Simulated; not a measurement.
# Exchange in GdIn, computed in two ways

GdIn in the tetragonal space group P4/mmm; a = 3.830 Å and c = 3.640 Å. Both sets of couplings belong to the same antiferromagnetic state, calculated with the PBEsol+U functional (a plane-wave cutoff of 420 eV and 10 × 5 × 10 k-points for the magnetic cell of 4 atoms), with U = 6 eV on Gd f. One comes from small turns of the moments, whose directions were held while everything else could respond; the other from the magnetic force theorem: the moments turn rigidly by small angles and nothing else responds. Energies follow E = −Σ J(ij) e(i)·e(j) with each pair counted twice, so J > 0 favours parallel moments.

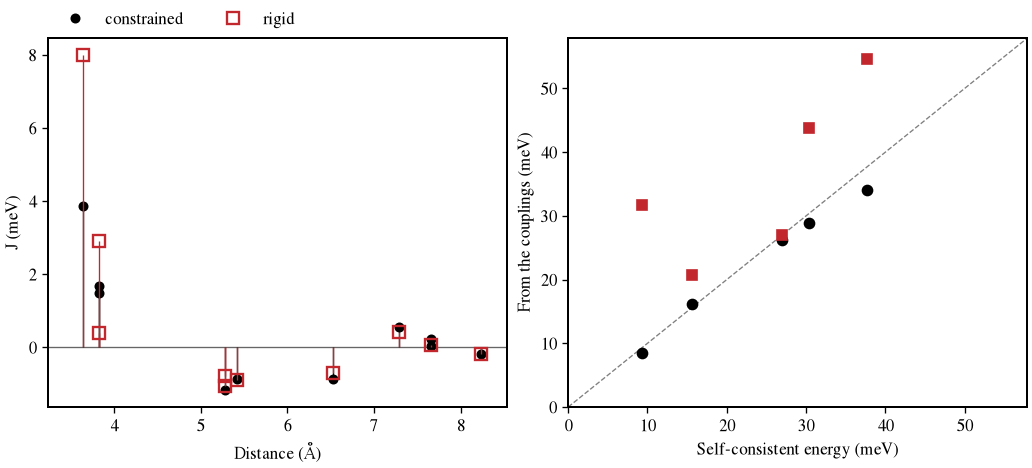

At 3.64 Å, where coupling is strongest, J is 3.86 meV with constrained and 8.00 meV with rigid moments. The second plot sets the energies of five other collinear orders, as the couplings predict them, against self-consistent runs (all per magnetic atom and from this state). The constrained set is off by 3.73 meV at most, the rigid one by 22.4 meV, so for these orders the constrained couplings come closer on the whole. Rigid moments are the cheaper approximation; they can miss the size of a coupling and at times its sign. Whether the real crystal orders in this way isn't compared here.

Measured cost of the runs behind these results (PBEsol+U, spin-polarised, GdIn, cutoff 420 eV), all on 4 threads of Arm Neoverse V1, shared host:

| run | atoms | k-mesh | runs | wall time |
| --- | --- | --- | --- | --- |
| SCF | 2 | 10×10×10 | 1 | 11 s |
| SCF | 4 | 5×10×10 | 2 | 9.2 to 9.6 s each |
| SCF | 4 | 10×5×10 | 1 | 18 s |
| SCF | 4 | 10×10×5 | 1 | 7.5 s |
| SCF, exchange couplings and bands, from a saved state | 4 | 10×5×10 | 2 | 80 s to 17 min each |

Each time is that of one step. Some steps read the files of earlier runs, which need not all be listed here.
